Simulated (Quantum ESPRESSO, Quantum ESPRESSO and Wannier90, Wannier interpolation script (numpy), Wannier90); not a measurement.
# Turning the moments of Co

Aim: see how the Hall vector of Co follows the direction of the moments.

Main program and level: Quantum ESPRESSO and Wannier90; PBE, plane waves, spinors with spin–orbit coupling; Wannier interpolation.

**What experiment says.** Anomalous Hall conductivity: 480 S/cm (counted along the magnetisation); hexagonal cobalt, as quoted in X. Wang, D. Vanderbilt, J. R. Yates and I. Souza, arXiv:0708.0858 (2007), Table II.

**1. The starting structure**

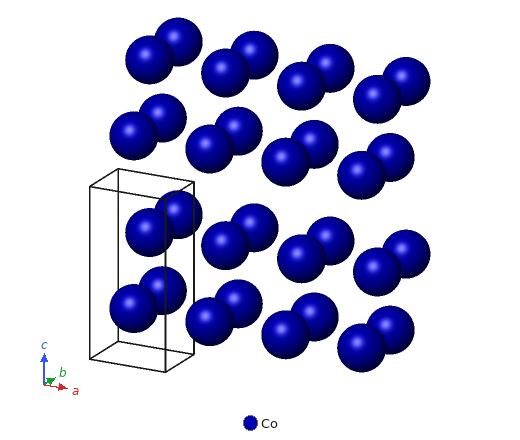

Start, viewed slightly off an axis; cobalt blue. 4×2×2 cells are drawn.

As a file:

```cif
data_structure
_symmetry_space_group_name_H-M 'P 1'
_symmetry_Int_Tables_number 1
_cell_length_a 2.5074
_cell_length_b 2.5074
_cell_length_c 4.0699
_cell_angle_alpha 90.000
_cell_angle_beta 90.000
_cell_angle_gamma 120.000
_cell_volume 22.16
loop_
_atom_site_label
_atom_site_type_symbol
_atom_site_fract_x
_atom_site_fract_y
_atom_site_fract_z
_atom_site_occupancy
Co1 Co 0.33333 0.66667 0.25000 1
Co2 Co 0.66667 0.33333 0.75000 1
```

The cell is taken from the Crystallography Open Database. 

**2. SCF on spinors, Quantum ESPRESSO**

Without spin–orbit coupling the anomalous Hall conductivity of a collinear magnet vanishes, so the run uses two-component states. It also sets the energy scale for the windows of the Wannier step. With the coupling on, the direction of the moments lowers the symmetry and decides which components may be finite.

Starting order: parallel moments, majority spin along (0.00, 0.00, 1.00).

Contents of scf.in:

```
&control
  calculation = 'scf', prefix = 'w', outdir = './tmp', pseudo_dir = './pseudo'
/
&system
  ibrav = 0, nat = 2, ntyp = 1
  ecutwfc = 82
  occupations = 'smearing', smearing = 'fd', degauss = 0.003675
  nbnd = 55
  noncolin = .true., lspinorb = .true.
  starting_magnetization(1) = 0.176, angle1(1) = 0.0000, angle2(1) = 0.0000
/
&electrons
  conv_thr = 1e-09, mixing_beta = 0.4, mixing_mode = 'plain', electron_maxstep = 100
/
CELL_PARAMETERS angstrom
 2.50740000 0.00000000 0.00000000
 -1.25370000 2.17147210 0.00000000
 0.00000000 0.00000000 4.06990000
ATOMIC_SPECIES
 Co 1.0 Co.upf
ATOMIC_POSITIONS crystal
 Co 0.33333333 0.66666667 0.25000000
 Co 0.66666667 0.33333333 0.75000000
K_POINTS automatic
 10 10 5 0 0 0
```

The run is started by

```sh
> OMP_NUM_THREADS=1 mpirun -n 4 pw.x -nk 4 -in scf.in > scf.out
```

The log of the run:

```text
Program PWSCF v.7.5 starts
     [... lines left out ...]
     number of atoms/cell      =            2
     [... lines left out ...]
     number of electrons       =        34.00
     number of Kohn-Sham states=           55
     kinetic-energy cutoff     =      82.0000  Ry
     charge density cutoff     =     328.0000  Ry
     scf convergence threshold =      1.0E-09
     [... lines left out ...]
[...]
[... lines left out ...]
     the Fermi energy is    18.7296 ev
!    total energy              =    -612.06221400 Ry
     estimated scf accuracy    <          1.6E-10 Ry
     smearing contrib. (-TS)   =      -0.00109533 Ry
     [... lines left out ...]
     total magnetization       =     0.00    -0.00     3.38 Bohr mag/cell
     absolute magnetization    =     3.73 Bohr mag/cell
     convergence has been achieved in  10 iterations
     [... lines left out ...]
   JOB DONE.
```

Run time: 16 s. Hardware: 4 MPI ranks of AMD EPYC 9R45, shared host.

Numbers from this step:

- Fermi energy: 18.73 eV
- magnetization: 0, 0, 3.38 μB
- absolute magnetization: 3.73 μB

The run ends ferromagnetic, in the typed pattern.

**3. States on the Wannier mesh**

This interface needs every point of a uniform mesh, without symmetry, and many empty states for the outer window.

Contents of nscf.in:

```
&control
  calculation = 'nscf', prefix = 'w', outdir = './tmp', pseudo_dir = './pseudo', verbosity = 'low'
/
&system
  ibrav = 0, nat = 2, ntyp = 1
  ecutwfc = 82
  occupations = 'smearing', smearing = 'fd', degauss = 0.003675
  nbnd = 90
  noncolin = .true., lspinorb = .true.
  starting_magnetization(1) = 0.176, angle1(1) = 0.0000, angle2(1) = 0.0000
  nosym = .true., noinv = .true.
/
&electrons
  conv_thr = 1e-09, mixing_beta = 0.4, mixing_mode = 'plain', electron_maxstep = 100, diago_full_acc = .true.
/
CELL_PARAMETERS angstrom
 2.50740000 0.00000000 0.00000000
 -1.25370000 2.17147210 0.00000000
 0.00000000 0.00000000 4.06990000
ATOMIC_SPECIES
 Co 1.0 Co.upf
ATOMIC_POSITIONS crystal
 Co 0.33333333 0.66666667 0.25000000
 Co 0.66666667 0.33333333 0.75000000
K_POINTS crystal
144
 0.0000000000 0.0000000000 0.0000000000 0.00694444
 0.0000000000 0.0000000000 0.2500000000 0.00694444
 0.0000000000 0.0000000000 0.5000000000 0.00694444
 ... (the rest of the uniform mesh)
```

The run is started by

```sh
> OMP_NUM_THREADS=1 mpirun -n 4 pw.x -nk 4 -in nscf.in > nscf.out
```

The log of the run:

```text
     [... lines left out ...]
Program PWSCF v.7.5 starts
     [... lines left out ...]
     number of atoms/cell      =            2
     [... lines left out ...]
     number of electrons       =        34.00
     number of Kohn-Sham states=           90
     kinetic-energy cutoff     =      82.0000  Ry
     charge density cutoff     =     328.0000  Ry
     [... lines left out ...]
     Noncollinear calculation with spin-orbit
     [... lines left out ...]
     No symmetry found
     [... lines left out ...]
     number of k points=   144  Fermi-Dirac smearing, width (Ry)=  0.0037
     [... lines left out ...]
     Error in routine cdiaghg (293):
     S matrix not positive definite
 %%%%%%%%%%%%%%%%%%%%%%%%%%%%%%%%%%%%%%%%%%%%%%%%%%%%%%%%%%%%%%%%%%%%%%%%%%%%%%
     stopping ...
     [... lines left out ...]
  Errorcode: 293
     [... lines left out ...]
```

Run time: 5.4 s. Hardware: 4 MPI ranks.

The run ended with an error.

The Davidson solver's overlap matrix lost its positive definiteness, a known stop of this solver when many empty states are asked for; the log doesn't name the cause. The step is repeated with the slower conjugate-gradient solver.

**4. States on the Wannier mesh**

The step is run again.

nscf.in, as its differences from that of step 3:

```diff
@@ -13,3 +13,3 @@
 &electrons
-  conv_thr = 1e-09, mixing_beta = 0.4, mixing_mode = 'plain', electron_maxstep = 100, diago_full_acc = .true.
+  conv_thr = 1e-09, mixing_beta = 0.4, mixing_mode = 'plain', electron_maxstep = 100, diago_full_acc = .true., diagonalization = 'cg'
 /
```

The log of the run:

```text
     [... lines left out ...]
Program PWSCF v.7.5 starts
     [... lines left out ...]
     number of atoms/cell      =            2
     [... lines left out ...]
     number of electrons       =        34.00
     number of Kohn-Sham states=           90
     kinetic-energy cutoff     =      82.0000  Ry
     charge density cutoff     =     328.0000  Ry
     [... lines left out ...]
     Noncollinear calculation with spin-orbit
     [... lines left out ...]
     No symmetry found
     [... lines left out ...]
     number of k points=   144  Fermi-Dirac smearing, width (Ry)=  0.0037
     [... lines left out ...]
     the Fermi energy is    18.7270 ev
     (compare with:    18.7296 eV, computed in scf)
     [... lines left out ...]
```

Elapsed: 2.2 min, on 4 MPI ranks.

**5. Overlaps, projections and spin matrices**

Overlaps between neighbouring points give spreads and the position operator; the spin matrices serve the spin current.

Contents of pw2wan.in:

```
&inputpp
  outdir = './tmp', prefix = 'w', seedname = 'w'
  write_mmn = .true., write_amn = .true., write_spn = .true., spn_formatted = .true.
/
```

The run is started by

```sh
> OMP_NUM_THREADS=1 mpirun -n 4 pw2wannier90.x -in pw2wan.in > pw2wannier90.out
```

The log of the run:

```text
     [... lines left out ...]
Program PW2WANNIER v.7.5 starts
     [... lines left out ...]
```

The job ended after 20 s (4 MPI ranks; 80 s of CPU time).

**6. Wannier90**

The subspace is chosen for smoothness across the zone with the frozen states kept; with no localisation steps the functions are the projections of the trial orbitals on that subspace.

Contents of w.win:

```
num_wann = 36
num_bands = 74
exclude_bands = 1-16
dis_win_max = 65.72
dis_froz_max = 21.73
dis_num_iter = 40
dis_conv_tol = 1e-7
dis_mix_ratio = 0.8
num_iter = 0
conv_tol = 1e-6
conv_window = 4
num_print_cycles = 50
guiding_centres = true
spinors = true
spn_formatted = true
write_u_matrices = true
begin projections
f=0.333333,0.666667,0.250000:s;p;d
f=0.666667,0.333333,0.750000:s;p;d
end projections
begin unit_cell_cart
ang
 2.50740000 0.00000000 0.00000000
 -1.25370000 2.17147210 0.00000000
 0.00000000 0.00000000 4.06990000
end unit_cell_cart
begin atoms_frac
Co 0.33333333 0.66666667 0.25000000
Co 0.66666667 0.33333333 0.75000000
end atoms_frac
mp_grid = 6 6 4
begin kpoints
 0.0000000000 0.0000000000 0.0000000000
 0.0000000000 0.0000000000 0.2500000000
 0.0000000000 0.0000000000 0.5000000000
 ... (the rest of the uniform mesh)
end kpoints
```

The run is started by

```sh
> OMP_NUM_THREADS=1 mpirun -n 4 wannier90.x w > wannier90.out
```

The log of the run:

```text
[excerpt: banners, tables of k-points and intermediate centres left out]
                                    SYSTEM
                                    ------
                              Lattice Vectors (Ang)
                    a_1     2.507400   0.000000   0.000000
                    a_2    -1.253700   2.171472   0.000000
                    a_3     0.000000   0.000000   4.069900
                   Unit Cell Volume:      22.15958  (Ang^3)
                        Reciprocal-Space Vectors (Ang^-1)
                    b_1     2.505857   1.446757  -0.000000
[...]
 All done: wannier90 exiting
```

Hardware: 4 MPI ranks.

Wannier90's subspace iteration was stopped at its cap, which is common practice; the check of the interpolation is the first test of the model.

Numbers from this step:

```yaml
gauge_invariant_spread: 20.08 Å²
diagonal_spread: 0.01279 Å²
off_diagonal_spread: 17.38 Å²
total_spread: 37.47 Å²
```

**7. Interpolation on dense meshes**

Now the model is summed over the zone. Several meshes show the convergence; the finer ones use the symmetry of the state to skip equivalent points.

A script takes Wannier90's subspace and gauge as they are, with no iterations of its own, and reads the exact spin matrices. Pairs of states closer than 0.02 eV are damped in the spin and orbital sums (the key broadening serves the optics alone). Meshes are rounded to multiples of the Wannier mesh, and the results are averaged over the point group, which imposes its zeros and equalities. The key l_leaves_out drops the listed p shells from the orbital operator. Vectors are given as (σ_yz, σ_zx, σ_xy). The axis is that of the majority spin, which the programs print as a positive magnetization (up less down electrons); the magnetic moment of electrons points against their spin, so papers that count along it give the other sign.

Contents of berry.in:

```
seed = w
model = wannier90
reduce_mesh = true
fermi_energy = 18.72958
temperature = 100
threads = 4
electrons = 18
moments = 0.000 -0.000 1.770  -0.000 0.000 1.770
meshes = 42 42 28  90 90 60  132 132 88
outer_window = 9.59 65.72
frozen_window = 9.59 21.73
l_leaves_out = 2 5  # p shells of the metals
broadening = 0.05
plane = -0.5 -0.0 -0.5  1 0 0  0 0 1
plane_points = 61
node_window = 0.2
node_mesh = 14
```

The run is started by

```sh
> python berry.py berry.in
```

The log of the run:

```text
Wannier interpolation of Berry-phase quantities

 bands 74, functions 36, k-points 144 (6 6 4), neighbours 8
 states in the outer window: 54 to 72; frozen: 20 to 24
 subspace: Omega_I = 20.0799 A^2 [...]; least singular value of the projections 2.57e-01; [...]; share on the trial orbitals 0.9780
 total spread 37.4701 A^2
   n      centre (A)                     spread (A^2)
   1    0.0000    1.4476    1.0175     1.7083
   2    0.0000    1.4476    1.0175     1.7138
   3    0.0000    1.4477    1.0175     1.7256
   4    0.0000    1.4477    1.0175     1.7414
   5    0.0000    1.4630    1.0175     1.6731
   6    0.0000    1.4721    1.0175     1.6985
[...]
sums are averaged over 24 operations of the point group (12 with time reversal)
 Fermi level of the model for 18 electrons at 100 K: 18.7429 eV (+13 meV from the typed one)
 model ready after 9 s

 anomalous Hall conductivity at the Fermi level (S/cm)
   mesh            T = 0: yz          zx          xy    |  T: yz          zx          xy       seconds   points summed
   42   42   28          0.0         0.0      -649.1  |         0.0         0.0      -593.3      16.3     49392
   90   90   60          0.0         0.0      -400.5  |         0.0         0.0      -456.3      10.5     31104
  132  132   88          0.0         0.0      -386.6  |         0.0         0.0      -603.8      30.6     89856
 mesh 42 42 28: spin Hall z:xy x:yz y:zx    -121.0    1224.1     -68.2; orbital    1709.1    1960.0    1865.4; Nernst   0.000   0.000  -1.138
 mesh 90 90 60: spin Hall z:xy x:yz y:zx    -107.3    1216.3    -204.6; orbital    1719.4    1949.8    1848.2; Nernst   0.000   0.000   0.109
 mesh 132 132 88: spin Hall z:xy x:yz y:zx    -118.4    1229.9     -91.5; orbital    1699.1    1954.3    1871.0; Nernst   0.000   0.000  -0.890
 largest part removed by the averaging on the shifted mesh 42 42 28 (noise of model and mesh): ahc 30, shc 122, ohc 102

 at the Fermi level, T = 100 K: states below 18.002, density of states 1.805 /eV a cell
 anomalous Nernst conductivity yz zx xy (A/(m K)):     0.000     0.000    -0.890
 plasma energies xx yy zz (eV):    6.081    6.081    6.415
 spin moment of the model (muB):    0.000    0.000    3.305
 orbital moment about the atoms (muB):   0.0000   0.0000   0.1863
 spin Hall conductivity ((hbar/e) S/cm); rows current, columns field
   x         0.0        0.0        0.0
             0.0        0.0     1229.9
             0.0       91.5        0.0
   y         0.0        0.0    -1229.9
             0.0        0.0        0.0
           -91.5        0.0        0.0
   z         0.0     -118.4        0.0
           118.4        0.0        0.0
             0.0        0.0        0.0
 orbital (atom-centred) Hall conductivity ((hbar/e) S/cm); rows current, columns field
   x         0.0        0.0        0.0
             0.0        0.0     1954.3
             0.0    -1871.0        0.0
   y         0.0        0.0    -1954.3
             0.0        0.0        0.0
          1871.0        0.0        0.0
   z         0.0     1699.1        0.0
         -1699.1        0.0        0.0
             0.0        0.0        0.0
[...]
curvature map on 61 x 61 points: largest |Omega| x y z (A^2)     1272.4      734.5     1410.2

 touching points of neighbouring bands within 0.2 eV: 40 found (4 s; the search isn't exhaustive)
    k (fractional)              lower band  E-EF (eV)  Chern number
  -0.0658  -0.0658  -0.2157       20       0.092 line or unresolved
   0.0024   0.0128   0.0048       20      -0.143 line or unresolved
   0.4110  -0.0591  -0.4503       18       0.135 line or unresolved
  -0.0591   0.4109  -0.4503       18       0.135 line or unresolved
  -0.3214   0.0000  -0.4872       18      -0.106 line or unresolved
   0.0000  -0.3214  -0.4873       18      -0.106 line or unresolved
   0.0827   0.0838   0.0000       20      -0.180 line or unresolved
  -0.3214   0.3214   0.4872       18      -0.106 line or unresolved
   0.3214  -0.3214   0.4873       18      -0.106 line or unresolved
   0.4435   0.0000  -0.4968       16       0.006 line or unresolved
   0.0000   0.4435  -0.4968       16       0.006       +1
   0.0716   0.0941   0.0000       20      -0.183 line or unresolved
  -0.3214   0.0000   0.4873       18      -0.106 line or unresolved
   0.0000  -0.3214   0.4872       18      -0.106 line or unresolved
  -0.4110   0.3519  -0.4503       18       0.135 line or unresolved
   0.3518  -0.4109  -0.4503       18       0.135 line or unresolved
   0.0658   0.0658   0.2157       20       0.092 line or unresolved
   0.1628  -0.1049   0.0000       20      -0.192 line or unresolved
  -0.1049   0.1628   0.0000       20      -0.192 line or unresolved
  -0.4110   0.0591   0.4503       18       0.135 line or unresolved
   0.0591  -0.4109   0.4503       18       0.135 line or unresolved
   0.1656  -0.0945   0.0000       20      -0.183 line or unresolved
  -0.0944   0.1656   0.0000       20      -0.183 line or unresolved
  -0.0658   0.1316   0.2157       20       0.092 line or unresolved
   0.1316  -0.0658   0.2157       20       0.092 line or unresolved
  -0.1665   0.0836   0.0000       20      -0.180 line or unresolved
   0.0836  -0.1665   0.0000       20      -0.180 line or unresolved
  -0.0719  -0.0939   0.0000       20      -0.183 line or unresolved
  -0.0939  -0.0719   0.0000       20      -0.183 line or unresolved
  -0.3214   0.3214  -0.4873       18      -0.106 line or unresolved
   0.3214  -0.3214  -0.4872       18      -0.106 line or unresolved
   0.0658  -0.1316   0.2157       20       0.092 line or unresolved
  -0.1316   0.0658   0.2157       20       0.092 line or unresolved
   0.3519  -0.4110   0.4503       18       0.135 line or unresolved
  -0.4109   0.3518   0.4503       18       0.135 line or unresolved
  -0.1024  -0.0613   0.0000       20      -0.189 line or unresolved
  -0.0613  -0.1024   0.0000       20      -0.189 line or unresolved
   0.0658   0.0658  -0.2157       20       0.092 line or unresolved
  -0.0035   0.0234   0.0000       21      -0.072 line or unresolved
   0.3687   0.0000  -0.5000       17      -0.030 line or unresolved

 done after 72 s
```

Run time: 73 s. Hardware: 4 threads; peak memory 0.58 GiB.

The model could not be held against a path, so its sums are not taken as properties.

Numbers from this step:

```yaml
least_singular_value_of_the_projections: 0.2573
```

**8. SCF on spinors, Quantum ESPRESSO**

The moments are set along another axis, and the chain is run anew.

Starting order: parallel moments, majority spin along (1.00, 0.00, 0.00).

scf.in, as its differences from that of step 2:

```diff
@@ -9,3 +9,3 @@
   noncolin = .true., lspinorb = .true.
-  starting_magnetization(1) = 0.176, angle1(1) = 0.0000, angle2(1) = 0.0000
+  starting_magnetization(1) = 0.176, angle1(1) = 90.0000, angle2(1) = 0.0000
 /
```

The run is started by

```sh
> OMP_NUM_THREADS=1 mpirun -n 4 pw.x -nk 4 -in scf.in > scf.out
```

The log of the run:

```text
     [... lines left out ...]
Program PWSCF v.7.5 starts
     [... lines left out ...]
     number of atoms/cell      =            2
     [... lines left out ...]
     number of electrons       =        34.00
     number of Kohn-Sham states=           55
     kinetic-energy cutoff     =      82.0000  Ry
     charge density cutoff     =     328.0000  Ry
     scf convergence threshold =      1.0E-09
[...]
[... lines left out ...]
     the Fermi energy is    18.7299 ev
!    total energy              =    -612.06220600 Ry
     estimated scf accuracy    <          1.4E-10 Ry
     smearing contrib. (-TS)   =      -0.00110189 Ry
     [... lines left out ...]
     total magnetization       =     3.38     0.00    -0.00 Bohr mag/cell
     absolute magnetization    =     3.73 Bohr mag/cell
     convergence has been achieved in  10 iterations
     [... lines left out ...]
```

Wall time 34 s (4 MPI ranks).

Numbers from this step:

- Fermi energy: 18.73 eV
- magnetization: 3.38, 0, 0 μB
- absolute magnetization: 3.73 μB

The run ends ferromagnetic, in the typed pattern.

**9. Wannier90**

Wannier90 is run for this member, with no localisation steps.

w.win is that of step 6.

The run is started by

```sh
> OMP_NUM_THREADS=1 mpirun -n 4 wannier90.x w > wannier90.out
```

The log of the run:

```text
[excerpt: banners, tables of k-points and intermediate centres left out]
                                    SYSTEM
                                    ------
                              Lattice Vectors (Ang)
                    a_1     2.507400   0.000000   0.000000
                    a_2    -1.253700   2.171472   0.000000
                    a_3     0.000000   0.000000   4.069900
                   Unit Cell Volume:      22.15958  (Ang^3)
                        Reciprocal-Space Vectors (Ang^-1)
                    b_1     2.505857   1.446757  -0.000000
[...]
 All done: wannier90 exiting
```

Hardware: 4 MPI ranks.

Wannier90's subspace iteration was stopped at its cap, which is common practice; the check of the interpolation is the first test of the model.

Numbers from this step:

| Item | Value |
| --- | --- |
| gauge-invariant spread | 20.08 Å² |
| diagonal spread | 0.01264 Å² |
| off-diagonal spread | 17.38 Å² |
| total spread | 37.47 Å² |

(Part 1 of 2 ends here.)

[Logs and program files are shortened in this print: banners, set-up blocks, solver, clock and traceback lines can be left out without a mark of their own.]

[Logs are printed without paths, hosts, clocks, repeated set-up lines and the standing remarks that a program may print on its own settings, such as how far it seeks lower states.]

[Hosts, paths, dates, database ids (printed as entryN), source tags and the programs' standing remarks are cut or masked in the printed files.]

[Where a cell is said to come from a database of computed structures, the database is the Materials Project.]

[Lattice constants of own cells that a recipe calls measured were typed without a cited source.]
